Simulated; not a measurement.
# (H3Ge)2S (Ge₂H₆S): reading failed and doubtful runs

Aim: try 2 inputs for (H3Ge)2S (Ge₂H₆S) as typed, read how each ends, and find what has to change.

Program: an electronic-structure code, Gaussian basis. Level of theory: the settings change from run to run. These are calculated values, not measurements.

### 1 The relaxed structure

The geometry comes from an earlier relaxation with B3LYP-D4/def2-SVP; it is a stationary point, not always the lowest conformer.

9 atoms, charge 0, spin multiplicity 1.

Atoms are counted from 1 here; the program's logs count them from 0.

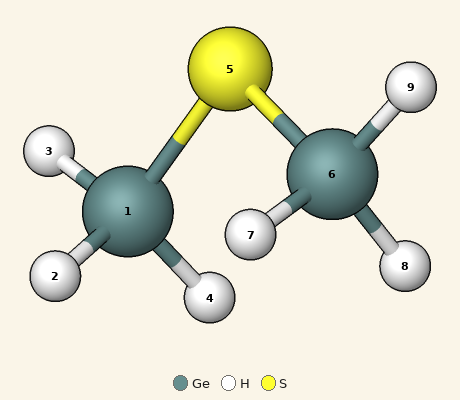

The structure; germanium teal, hydrogen white, sulfur yellow; atoms are numbered from 1 in the order of the file.

### 2 Attempt 1

Input file in.yaml:

```yaml
crystal:
  periodic: [false, false, false]
  atoms:
    - {symbol: Ge, position_ang: [1.577986, -0.141483, 0.658633]}
    - {symbol: H, position_ang: [2.039511, -0.447143, -0.781817]}
    - {symbol: H, position_ang: [2.707712, 0.526598, 1.461257]}
    - {symbol: H, position_ang: [1.125526, -1.449877, 1.340071]}
    - {symbol: S, position_ang: [-0.105258, 1.349609, 0.636874]}
    - {symbol: Ge, position_ang: [-1.583893, 0.216729, -0.623027]}
    - {symbol: H, position_ang: [-1.008458, -0.027855, -2.033711]}
    - {symbol: H, position_ang: [-1.919690, -1.137994, 0.035225]}
    - {symbol: H, position_ang: [-2.833446, 1.111418, -0.693507]}
basis:
  gaussian: {orbitals: def2-mTZVPP, final_grid: {core_spheres: 5, valence_spheres: 4, degree: 11}, point_charges: [{charge: -1.00, position_ang: [6.409, -0.135, 0.456]}]}
total_charge: 3
magnetization: {spin_polarized: true, initial_magnetization: 1}
hamiltonian: {xc: {name: RPBE}}
scf: {omitted_lower_state_checks: [starts]}
output: {forces: true}
```

Command:

```console
dft run in.yaml --threads 4 --pin off --events-out ev --progress --plain --max-ram 3916MiB
```

The log of the run:

```text
Functional definition: RPBE
  name "RPBE"
  cite "Hammer, Hansen & Nørskov, Phys. Rev. B 59, 7413 (1999) doi:10.1103/PhysRevB.59.7413"
  cite "Perdew, Burke & Ernzerhof, Phys. Rev. Lett. 77, 3865 (1996) doi:10.1103/PhysRevLett.77.3865"
  parameter kappa = 0.804
  parameter beta = 0.06672455060314922
  exchange = rpbe_x(kappa = kappa, mu = beta*pi^2/3)
  correlation = pbe_c(beta = beta)
these checks for a lower state are left out or cut short: starts
1282 factors; their error is unknown
mean field evaluation 1: about -123896.7114 eV, gradient 5.4e1 eV
mean field evaluation 2: about -123558.3742 eV, gradient 1.8e2 eV
mean field evaluation 4: about -123890.9923 eV, gradient 4.9e1 eV
mean field evaluation 8: about -123924.9193 eV, gradient 5.6e0 eV
mean field evaluation 16: about -123925.5019 eV, gradient 5.3e-3 eV
mean field -123925.50186244 eV, -4554.1781937224 hartree, gradient 2.5e-6 eV, S^2 1.013001; 0 other end points of the search recorded, 0 dependent functions left out
the calculation of the forces begins
reference -123925.50189376 eV, -4554.1781948735 hartree; 42, 41 occupied and 87, 88 virtual orbitals, 1282 factors
Total energy: -123925.50189376 eV, -4554.1781948735 hartree
Atom 0 at     1.577986    -0.141483     0.658633 Å, force     0.093158    -1.195815    -0.189888 eV/Å
Atom 1 at     2.039511    -0.447143    -0.781817 Å, force     0.608307    -0.009614    -1.105819 eV/Å
Atom 2 at     2.707712     0.526598     1.461257 Å, force     1.902573     1.084157     1.014334 eV/Å
Atom 3 at     1.125526    -1.449877     1.340071 Å, force    -0.279222    -0.590443     0.498166 eV/Å
Atom 4 at    -0.105258     1.349609     0.636874 Å, force     0.131563     1.068506     0.558118 eV/Å
Atom 5 at    -1.583893     0.216729    -0.623027 Å, force    -0.915063    -0.510789    -0.629121 eV/Å
Atom 6 at    -1.008458    -0.027855    -2.033711 Å, force     0.413178    -0.083749    -0.685639 eV/Å
Atom 7 at    -1.919690    -1.137994     0.035225 Å, force     0.084950    -0.695792     0.412693 eV/Å
Atom 8 at    -2.833446     1.111418    -0.693507 Å, force    -0.692714     0.872030     0.078926 eV/Å
Dipole moment:     0.672029    -0.166637     0.100491 e Å
Checks for a lower state left out: starts
```

Wall time 1.6 s (4 threads of Intel Xeon 6975P-C, shared host).

Diagnosis: It ended without an error, which proves nothing about the input. The charge is far from anything that the molecule holds. The typed spin has to follow the charge. It asks for charge +3; the species has 0. Its energy belongs to another ion. Fix: type the charge that the molecule really has, and remove the point charge.

### 3 Attempt 2

Input file in.yaml:

```yaml
crystal:
  periodic: [false, false, false]
  atoms:
    - {symbol: Ge, position_ang: [1.577986, -0.141483, 0.658633]}
    - {symbol: H, position_ang: [2.039511, -0.447143, -0.781817]}
    - {symbol: H, position_ang: [2.707712, 0.526598, 1.461257]}
    - {symbol: H, position_ang: [1.125526, -1.449877, 1.340071]}
    - {symbol: S, position_ang: [-0.105258, 1.349609, 0.636874]}
    - {symbol: Ge, position_ang: [-1.583893, 0.216729, -0.623027]}
    - {symbol: H, position_ang: [-1.008458, -0.027855, -2.033711]}
    - {symbol: H, position_ang: [-1.919690, -1.137994, 0.035225]}
    - {symbol: H, position_ang: [-2.833446, 1.111418, -0.693507]}
basis:
  gaussian: {orbitals: aug-cc-pVDZ, nuclear_model: gaussian}
hamiltonian: {xc: {name: CCSD(T)}, dispersion: d3bjatm}
scf: {omitted_lower_state_checks: [starts]}
```

Launched as before.

The log of the run:

```text
Error: YAML parse error: error: line 15 column 19: hamiltonian.xc: no functional is named "CCSD(T)"; the names, which are not case-sensitive, are SVWN5, SPW92, PBE, PBE0, PBEsol, revPBE, revPBE0, RPBE, rPW86-PBE, HSE06, wPBEh, LC-wPBE, HISS, HF, BLYP, B3LYP, B3LYP5, BHLYP, CAM-B3LYP, r2SCAN, r2SCANh, r2SCAN0, r2SCAN50, B97, wB97, wB97X, wB97X-V, B97M-V, wB97M-V, B2PLYP, B2GP-PLYP, PBE0-DH, PBE-QIDH
  --> <input>:15:19
   |
13 | basis:
14 |   gaussian: {orbitals: aug-cc-pVDZ, nuclear_model: gaussian}
15 | hamiltonian: {xc: {name: CCSD(T)}, dispersion: d3bjatm}
   |                   ^ hamiltonian.xc: no functional is named "CCSD(T)"; the names, which are not case-sensitive, are SVWN5, SPW92, PBE, PBE0, PBEsol, revPBE, revPBE0, RPBE, rPW86-PBE, HSE06, wPBEh, LC-wPBE, HISS, HF, BLYP, B3LYP, B3LYP5, BHLYP, CAM-B3LYP, r2SCAN, r2SCANh, r2SCAN0, r2SCAN50, B97, wB97, wB97X, wB97X-V, B97M-V, wB97M-V, B2PLYP, B2GP-PLYP, PBE0-DH, PBE-QIDH
16 | scf: {omitted_lower_state_checks: [starts]}
   |
```

It took 0.05 s on 4 threads of Intel Xeon 6975P-C, shared host.

**Diagnosis.** The program refused the input. The method's name isn't one that the program takes here. To mend it, set xc to hf, put the coupled-cluster method under correlation, and drop any dispersion key.

### 4 Summary

```csv
attempt,level,ended,cause,time
1,RPBE/def2-mTZVPP,converged,the charge is far from anything that the molecule holds,1.6 s
2,CCSD(T)/aug-cc-pVDZ,refused,the method's name isn't one that the program takes here,0.05 s
```

In words: 1 converged, 1 refused. A refusal costs next to no computing time. The dangerous case is the input that converges on a wrong geometry, charge, spin, basis or grid: often only a look at the input shows it.
